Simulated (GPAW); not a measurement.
**Cost against accuracy in the optics of BN**

Aim: to see which settings the spectrum of BN depends on, and what each costs. The cell comes from an older database entry, whose edges can differ from later determinations, mostly by under a per cent.

Main program and level: GPAW 26.7.0; DFT, PBE, plane-wave PAW (GPAW data sets), scalar-relativistic, RPA, optical limit.

The database entry behind the starting cell has ideal inner coordinates that were not refined, so it need not match the best structure at ambient conditions.

## (1) Set-up

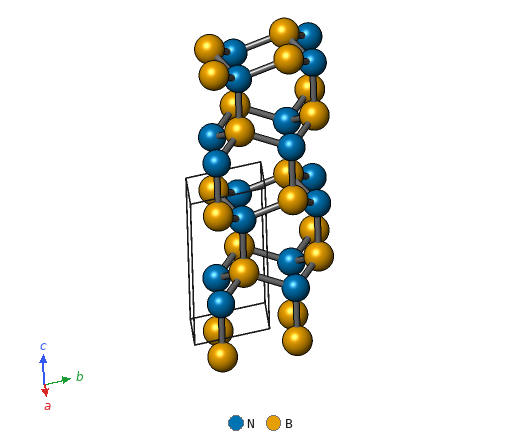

Start, viewed slightly off an axis; nitrogen blue, boron orange. 2×2×2 cells are drawn. Some periodic images of atoms are drawn too.

Structure file:

```xyz
4
Lattice="2.5360 0.0000 0.0000 -1.2680 2.1962 0.0000 0.0000 0.0000 4.1990" Properties=species:S:1:pos:R:3 pbc="T T T"
N     0.0000    1.4642    3.6741
N     1.2680    0.7321    1.5746
B     0.0000    1.4642    2.0995
B     1.2680    0.7321    0.0000
```

## (2) Bands for the response

At the fixed density, many empty bands are solved on the mesh of the response, since the spectrum sums over them.

This step: DFT, PBE, plane-wave PAW (GPAW data sets), scalar-relativistic, bands at fixed density (GPAW 26.7.0).

Input file nscf.py:

```python
from ase.dft.bandgap import bandgap
from gpaw import GPAW, FermiDirac

calc = GPAW('gs.gpw').fixed_density(kpts={'size': (15, 15, 8), 'gamma': True}, nbands=30, convergence={'bands': 24},
                                    occupations=FermiDirac(0.001), txt='nscf.txt')
print('gap (eV)', bandgap(calc, output=None)[0])
print('direct gap (eV)', bandgap(calc, direct=True, output=None)[0])
print('top band over the Fermi level (eV)', min(calc.get_eigenvalues(kpt=k)[23] for k in range(len(calc.get_ibz_k_points()))) - calc.get_fermi_level())
calc.write('full.gpw', mode='all')
```

On the command line:

```console
> OMP_NUM_THREADS=1 python nscf.py
```

Numbers of over 12 decimals in the logs are rounded to 6 here.

What it wrote:

```text
Diagonalizing LCAO Hamiltonian
Converting LCAO to pw mode
convergence criteria:
- Maximum integral of absolute [eigenst]ate change: 4e-08 eV^2 / valence electron
maximum number of iterations: 150

SCF iterations
|iter     |      energy | eigst |  dens |
|iter:   1||             | +2.73 |       |
|iter:   2||             | +1.19 |       |
|iter:   3||             | -0.69 |       |
|iter:   4||             | -2.24 |       |
|iter:   5||             | -4.02 |       |
|iter:   6||             | -5.50 |       |
|iter:   7||             | -7.06 |       |
|iter:   8||             | -8.01c|       |
SCF steps: 8
  __  _  _
 | _ |_)|_||  |
 |__||  | ||/\| - 26.7.0

Versions:
  Python: 3.12.14
  ASE:    3.29.0
  Numpy:  2.5.5
  Scipy:  1.18.1
  Libxc:  7.0.0

Input parameters:
  mode=PW(ecut=550.0),
  convergence={'bands': 24},
  gpts=array([14, 14, 24]),
  kpts=MonkhorstPack(size=(15, 15, 8), gamma=True),
  maxiter=150,
  nbands=30,
  occupations=Occupations(name='fermi-dirac', width=0.001, fixmagmom=False),
  parallel={},
  xc=XC(name='PBE')

--- standard output ---
gap (eV) 5.187994
direct gap (eV) 8.331098
top band over the Fermi level (eV) 25.577855
```

Wall time 59 s (1 thread of Arm Neoverse V1, shared host); peak memory 0.23 GiB.

This step gave:

| Item | Value |
| --- | --- |
| gap on the k-mesh | 5.188 eV |
| direct gap on the mesh | 8.331 eV |

## (3) Dielectric function, RPA

Local fields let the induced charge screen the field inside the cell, which as a rule lowers ε, most along directions where the density is uneven.

This step: DFT, PBE, plane-wave PAW (GPAW data sets), scalar-relativistic, RPA, optical limit (GPAW 26.7.0).

Input file df.py:

```python
from gpaw.response.df import DielectricFunction

df = DielectricFunction('full.gpw', frequencies={'type': 'nonlinear', 'domega0': 0.03, 'omega2': 8},
                        ecut=70,
                        eta=0.12,
                        nbands=24,
                        txt='df.txt')
for direction in ['x', 'z']:
    df.get_dielectric_function(xc='RPA', direction=direction, filename=f'df_{direction}.csv')
```

On the command line:

```console
> OMP_NUM_THREADS=1 python df.py
```

What it wrote:

```text
Using integrator: PointIntegrator
NonLinearFrequencyDescriptor(from 0.000 to 57.539 eV, 483 points)
Nonperiodic BCs:  [False False False]
Using integrator: PointIntegrator
NonLinearFrequencyDescriptor(from 0.000 to 57.539 eV, 483 points)
Nonperiodic BCs:  [False False False]

Calculating chi0 body with:
    Ground state adapter containing:
    Number of spins: 1
    Number of kpoints: 1800
    Number of irreducible kpoints: 192
    Number of completely occupied states: 8
    Number of partially occupied states: 8

    Linear response parametrization:
    q_c: [0.0, 0.0, 0.0]
[...]
Calculating chi0 optical extensions with:
    Ground state adapter containing:
    Number of spins: 1
    Number of kpoints: 1800
    Number of irreducible kpoints: 192
    Number of completely occupied states: 8
    Number of partially occupied states: 8

    Linear response parametrization:
    Number of frequency points: 483
    Planewave cutoff: 70.0
    Number of bands: 24
    Number of planewaves: 35
    Broadening (eta): 0.12
Integrating chi0 head and wings.

Symmetries of q_c:
    Direct symmetries (Uq -> q): 6
    Indirect symmetries (TUq -> q): 6
In total 12 allowed symmetries.

192 groups of equivalent kpoints. 89.333333% reduction.

Integral kind: spectral function wings
```

Wall time 9.1 s (1 thread); peak memory 0.23 GiB.

Numbers from this step:

- electronic dielectric constant ε∞, mean over x, y and z (by symmetry where fewer were run): 4.500
- main peak of Im epsilon, first axis: 11.27 eV

The Im ε has structure finer than the step of the table below, so its rows give means over 1 eV, whole bins alone (the curve runs from 0 to 14.0 eV). Peaks (eV: height): E ∥ x 11.3: 14.2; E ∥ z 10.3: 12.7, 11.0: 12.8, 12.0: 9.94, 13.8: 8.92.

Values under the direct gap are tails of Lorentzian lines. Im ε against photon energy; means over each step:

```
photon energy (eV)    E ∥ x    E ∥ z
                 1  0.00516  0.00593
                 2   0.0108   0.0124
                 3   0.0175   0.0203
                 4   0.0261   0.0308
                 5   0.0382   0.0463
                 6   0.0573   0.0723
                 7   0.0924    0.126
                 8    0.196    0.359
                 9    0.983     2.91
                10     4.88     9.15
                11     12.2     11.5
                12     10.8     8.07
                13     7.76     7.57
```

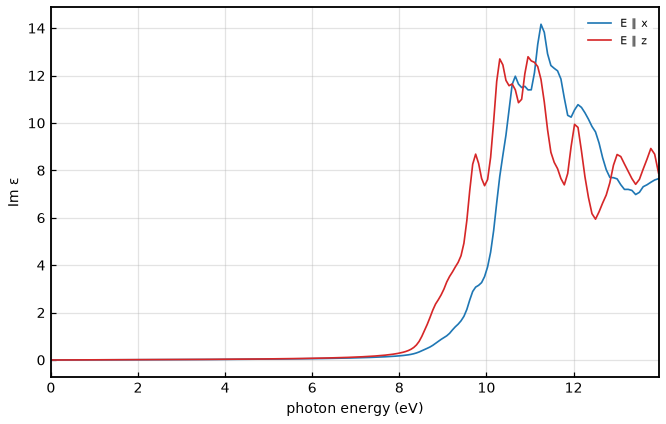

Im ε, plotted against photon energy.

## (4) Scissors of 2 eV

The gap is opened by hand; the transitions move up and the static response falls.

df.py, as its differences from that of step 3:

```diff
@@ -6,2 +6,3 @@
                         nbands=24,
+                        eshift=2,
                         txt='df.txt')
```

On the command line:

```console
> OMP_NUM_THREADS=1 python df.py
```

What it wrote:

```text
Using integrator: PointIntegrator
NonLinearFrequencyDescriptor(from 0.000 to 57.539 eV, 483 points)
Nonperiodic BCs:  [False False False]
Using integrator: PointIntegrator
NonLinearFrequencyDescriptor(from 0.000 to 57.539 eV, 483 points)
Nonperiodic BCs:  [False False False]

Calculating chi0 body with:
    Ground state adapter containing:
    Number of spins: 1
    Number of kpoints: 1800
    Number of irreducible kpoints: 192
    Number of completely occupied states: 8
    Number of partially occupied states: 8

    Linear response parametrization:
    q_c: [0.0, 0.0, 0.0]
[...]
Calculating chi0 optical extensions with:
    Ground state adapter containing:
    Number of spins: 1
    Number of kpoints: 1800
    Number of irreducible kpoints: 192
    Number of completely occupied states: 8
    Number of partially occupied states: 8

    Linear response parametrization:
    Number of frequency points: 483
    Planewave cutoff: 70.0
    Number of bands: 24
    Number of planewaves: 35
    Broadening (eta): 0.12
Integrating chi0 head and wings.

Symmetries of q_c:
    Direct symmetries (Uq -> q): 6
    Indirect symmetries (TUq -> q): 6
In total 12 allowed symmetries.

192 groups of equivalent kpoints. 89.333333% reduction.

Integral kind: spectral function wings
```

Elapsed: 9.2 s, on 1 thread; peak memory 0.23 GiB.

This step gave:

```
electronic dielectric constant ε∞, mean over x, y and z (by symmetry where fewer were run) : 4.041
main peak of Im epsilon, first axis                                                        : 13.27 eV
```

The Im ε, E ∥ x has structure finer than the step of the table below, so its rows give means over 1 eV, whole bins alone (the curve runs from 0 to 14.0 eV). Peaks (eV: height): base run 11.3: 14.2; scissors of 2 eV 13.3: 14.2.

The runs together, line E ∥ x. Table of Im ε, E ∥ x by photon energy; means over each step:

```
photon energy (eV)  base run  scissors of 2 eV
                 1   0.00516           0.00325
                 2    0.0108           0.00671
                 3    0.0175            0.0106
                 4    0.0261            0.0153
                 5    0.0382            0.0212
                 6    0.0573            0.0293
                 7    0.0924            0.0410
                 8     0.196            0.0598
                 9     0.983            0.0946
                10      4.88             0.198
                11      12.2             0.986
                12      10.8              4.89
                13      7.76              12.2
```

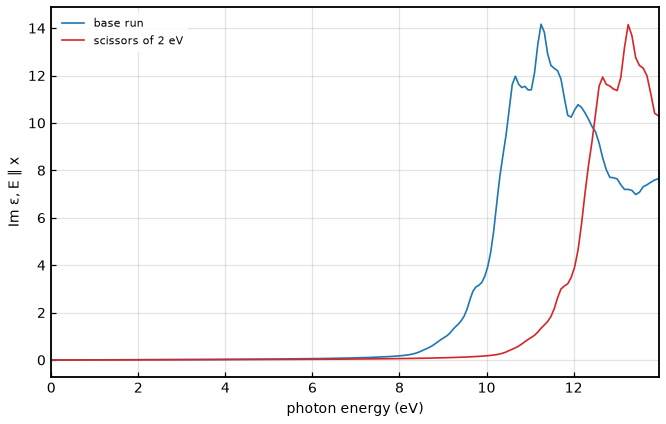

Im ε, E ∥ x, plotted against photon energy.

ε∞ goes from 4.50 to 4.04, at about the same cost with the bands' step included (this step alone took 9.2 s, against 9.1 s).

## (5) Scissors of 3 eV

A scissors shift moves all empty bands up rigidly, as a cheap stand-in for the quasiparticle correction.

df.py, as its differences from that of step 4:

```diff
@@ -6,3 +6,3 @@
                         nbands=24,
-                        eshift=2,
+                        eshift=3,
                         txt='df.txt')
```

On the command line:

```console
> OMP_NUM_THREADS=1 python df.py
```

What it wrote:

```text
Using integrator: PointIntegrator
NonLinearFrequencyDescriptor(from 0.000 to 57.539 eV, 483 points)
Nonperiodic BCs:  [False False False]
Using integrator: PointIntegrator
NonLinearFrequencyDescriptor(from 0.000 to 57.539 eV, 483 points)
Nonperiodic BCs:  [False False False]

Calculating chi0 body with:
    Ground state adapter containing:
    Number of spins: 1
    Number of kpoints: 1800
    Number of irreducible kpoints: 192
    Number of completely occupied states: 8
    Number of partially occupied states: 8

    Linear response parametrization:
    q_c: [0.0, 0.0, 0.0]
[...]
Calculating chi0 optical extensions with:
    Ground state adapter containing:
    Number of spins: 1
    Number of kpoints: 1800
    Number of irreducible kpoints: 192
    Number of completely occupied states: 8
    Number of partially occupied states: 8

    Linear response parametrization:
    Number of frequency points: 483
    Planewave cutoff: 70.0
    Number of bands: 24
    Number of planewaves: 35
    Broadening (eta): 0.12
Integrating chi0 head and wings.

Symmetries of q_c:
    Direct symmetries (Uq -> q): 6
    Indirect symmetries (TUq -> q): 6
In total 12 allowed symmetries.

192 groups of equivalent kpoints. 89.333333% reduction.

Integral kind: spectral function wings
```

The job ended after 9 s (1 thread; peak memory 0.23 GiB).

This step gave:

| Item | Value |
| --- | --- |
| electronic dielectric constant ε∞, mean over x, y and z (by symmetry where fewer were run) | 3.855 |

The Im ε, E ∥ x has structure finer than the step of the table below, so its rows give means over 1 eV, whole bins alone (the curve runs from 0 to 14.0 eV). Peaks (eV: height): base run 11.3: 14.2.

The runs together, line E ∥ x. Im ε, E ∥ x against photon energy; means over each step:

```csv
photon energy (eV),base run,scissors of 3 eV
1,0.00516,0.00265
2,0.0108,0.00545
3,0.0175,0.00855
4,0.0261,0.0122
5,0.0382,0.0166
6,0.0573,0.0224
7,0.0924,0.0303
8,0.196,0.0419
9,0.983,0.0606
10,4.88,0.0953
11,12.2,0.199
12,10.8,0.986
13,7.76,4.90
```

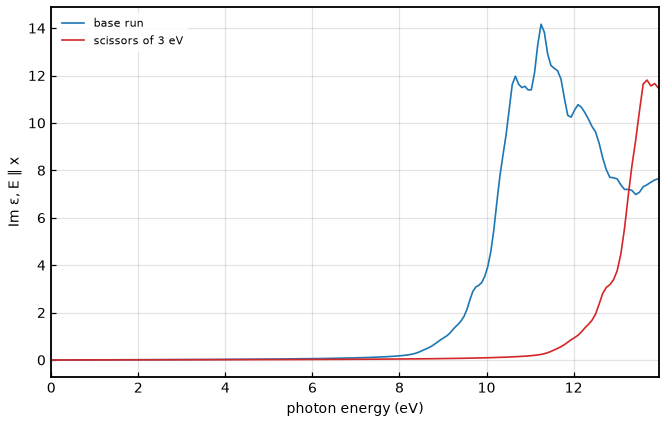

Im ε, E ∥ x against photon energy.

ε∞ goes from 4.50 to 3.86, at about the same cost with the bands' step included (this step alone took 9 s, against 9.1 s).

## (6) ALDA kernel

The adiabatic LDA kernel adds short-range exchange and correlation to the response; in crystals it binds no excitons.

This step: DFT, PBE, plane-wave PAW (GPAW data sets), scalar-relativistic, linear-response TDDFT with the ALDA kernel, optical limit (GPAW 26.7.0).

Input file df.py:

```python
from gpaw.response.df import DielectricFunction

df = DielectricFunction('full.gpw', frequencies={'type': 'nonlinear', 'domega0': 0.03, 'omega2': 8},
                        ecut=70,
                        eta=0.12,
                        nbands=24,
                        txt='df.txt')
for direction in ['x', 'z']:
    df.get_dielectric_function(xc='ALDA', direction=direction, filename=f'df_{direction}.csv')
```

On the command line:

```console
> OMP_NUM_THREADS=1 python df.py
```

What it wrote:

```text
Using integrator: PointIntegrator
NonLinearFrequencyDescriptor(from 0.000 to 57.539 eV, 483 points)
Nonperiodic BCs:  [False False False]
Using integrator: PointIntegrator
NonLinearFrequencyDescriptor(from 0.000 to 57.539 eV, 483 points)
Nonperiodic BCs:  [False False False]

Calculating chi0 body with:
    Ground state adapter containing:
    Number of spins: 1
    Number of kpoints: 1800
    Number of irreducible kpoints: 192
    Number of completely occupied states: 8
    Number of partially occupied states: 8

    Linear response parametrization:
    q_c: [0.0, 0.0, 0.0]
[...]
Calculating chi0 optical extensions with:
    Ground state adapter containing:
    Number of spins: 1
    Number of kpoints: 1800
    Number of irreducible kpoints: 192
    Number of completely occupied states: 8
    Number of partially occupied states: 8

    Linear response parametrization:
    Number of frequency points: 483
    Planewave cutoff: 70.0
    Number of bands: 24
    Number of planewaves: 35
    Broadening (eta): 0.12
Integrating chi0 head and wings.

Symmetries of q_c:
    Direct symmetries (Uq -> q): 6
    Indirect symmetries (TUq -> q): 6
In total 12 allowed symmetries.

192 groups of equivalent kpoints. 89.333333% reduction.

Integral kind: spectral function wings
```

It took 11 s on 1 thread; peak memory 0.3 GiB.

This step gave:

| Item | Value |
| --- | --- |
| electronic dielectric constant ε∞, mean over x, y and z (by symmetry where fewer were run) | 4.571 |
| main peak of Im epsilon, first axis | 11.26 eV |

The Im ε, E ∥ x has structure finer than the step of the table below, so its rows give means over 1 eV, whole bins alone (the curve runs from 0 to 14.0 eV). Peaks (eV: height): base run 11.3: 14.2; ALDA kernel 11.3: 14.7.

The runs together, line E ∥ x. The Im ε, E ∥ x by photon energy; means over each step:

| photon energy (eV) | base run | ALDA kernel |
| --- | --- | --- |
| 1 | 0.00516 | 0.00534 |
| 2 | 0.0108 | 0.0112 |
| 3 | 0.0175 | 0.0181 |
| 4 | 0.0261 | 0.0271 |
| 5 | 0.0382 | 0.0397 |
| 6 | 0.0573 | 0.0598 |
| 7 | 0.0924 | 0.0968 |
| 8 | 0.196 | 0.207 |
| 9 | 0.983 | 1.07 |
| 10 | 4.88 | 5.38 |
| 11 | 12.2 | 12.8 |
| 12 | 10.8 | 11.0 |
| 13 | 7.76 | 7.81 |

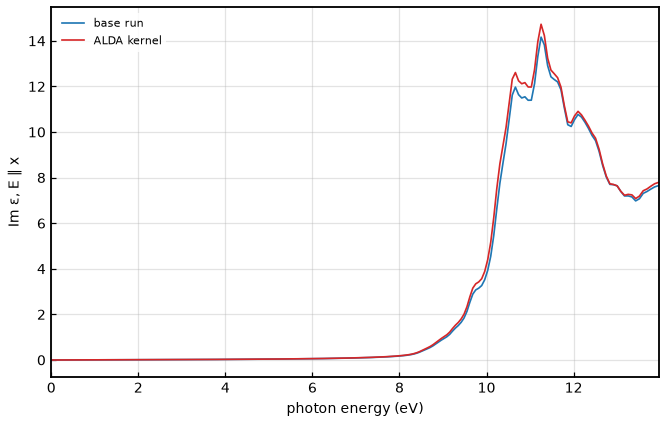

Im ε, E ∥ x against photon energy.

ε∞ goes from 4.50 to 4.57 and the main peak stays at 11.3 eV, at about the same cost with the bands' step included (this step alone took 11 s, against 9.1 s).

## (7) ALDA kernel with scissors of 0.5 eV

ALDA on top of RPA lets exchange and correlation respond too.

df.py, as its differences from that of step 6:

```diff
@@ -6,2 +6,3 @@
                         nbands=24,
+                        eshift=0.5,
                         txt='df.txt')
```

On the command line:

```console
> OMP_NUM_THREADS=1 python df.py
```

What it wrote:

```text
Using integrator: PointIntegrator
NonLinearFrequencyDescriptor(from 0.000 to 57.539 eV, 483 points)
Nonperiodic BCs:  [False False False]
Using integrator: PointIntegrator
NonLinearFrequencyDescriptor(from 0.000 to 57.539 eV, 483 points)
Nonperiodic BCs:  [False False False]

Calculating chi0 body with:
    Ground state adapter containing:
    Number of spins: 1
    Number of kpoints: 1800
    Number of irreducible kpoints: 192
    Number of completely occupied states: 8
    Number of partially occupied states: 8

    Linear response parametrization:
    q_c: [0.0, 0.0, 0.0]
[...]
Calculating chi0 optical extensions with:
    Ground state adapter containing:
    Number of spins: 1
    Number of kpoints: 1800
    Number of irreducible kpoints: 192
    Number of completely occupied states: 8
    Number of partially occupied states: 8

    Linear response parametrization:
    Number of frequency points: 483
    Planewave cutoff: 70.0
    Number of bands: 24
    Number of planewaves: 35
    Broadening (eta): 0.12
Integrating chi0 head and wings.

Symmetries of q_c:
    Direct symmetries (Uq -> q): 6
    Indirect symmetries (TUq -> q): 6
In total 12 allowed symmetries.

192 groups of equivalent kpoints. 89.333333% reduction.

Integral kind: spectral function wings
```

The job ended after 11 s (1 thread; peak memory 0.3 GiB).

Numbers from this step:

```
electronic dielectric constant ε∞, mean over x, y and z (by symmetry where fewer were run) : 4.438
main peak of Im epsilon, first axis                                                        : 11.77 eV
```

(Continued in part 2 of 2.)

[Machine, clock and banner lines and Python warnings are left out of the logs.]

[Logs are printed without paths, hosts, clocks, repeated set-up lines and the standing remarks that a program may print on its own settings, such as how far it seeks lower states.]

[Hosts, paths, dates, database ids (printed as entryN), source tags and the programs' standing remarks are cut or masked in the printed files.]
